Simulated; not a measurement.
# Electron bands of TiO₂

TiO₂ (space group R3̄m, No. 166), a = 2.958 Å and c = 17.659 Å. The plot shows bands taken from an r²SCAN calculation by the program (a plane-wave cutoff of 600 eV and 9 × 9 × 9 k-points). Dots are the computed points. Zero is the top of the valence band.

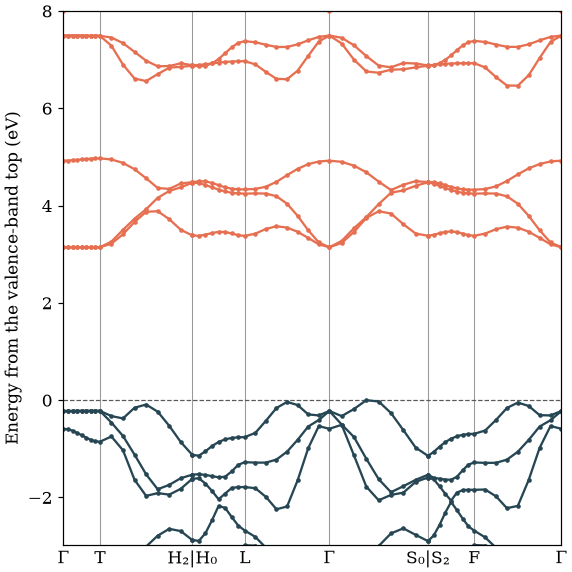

Along this path the valence-band top lies between Γ and S₀ (about 37 % of the way from Γ) and the conduction-band bottom at Γ and T. That makes an indirect gap of 3.14 eV. Vertical transitions start at 3.36 eV, at T. TiO₂ normally takes another structure (P4₂/mnm).

The run (SCF, dense-mesh levels and bands, from a saved state, r2SCAN, TiO2, 3 atoms, k-mesh 9×9×9, cutoff 600 eV, dense mesh 12×12×12) took 5.9 s on 4 threads of Arm Neoverse V2, shared host. The earlier runs whose files it reads are not counted.
